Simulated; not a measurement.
# How the atoms sit in KI

KI in the cubic space group Pm3̄m, with a = 4.121 Å. Cell and atoms were relaxed with LDA.

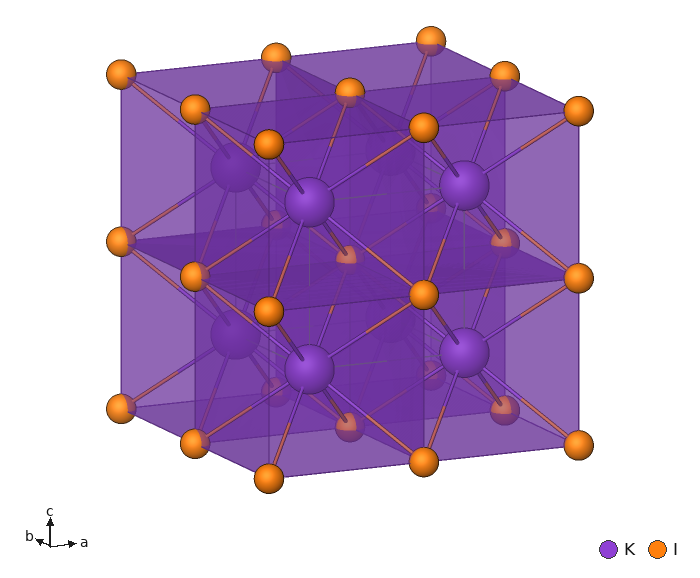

The K atoms sit inside the shaded polyhedra. The frame is the conventional cell. Atoms beyond the cell are drawn where they complete the neighbours of those inside.

Around each K lie eight I, at the corners of a regular cube, 3.57 Å away. The KI₈ cubes share faces, edges and corners with one another. Each I is bound to eight K. Taken together, the bonds run through the whole crystal in three dimensions.

With 1 formula unit in a cell of 70.0 Å³ the density is 3.94 g/cm³. KI normally takes another structure (Fm3̄m).

Cost of the run (cell relaxation, LDA, KI, 2 atoms, k-mesh 6×6×6, cutoff 420 eV): 2 s of wall time on 2 threads of Arm Neoverse V2, shared host.
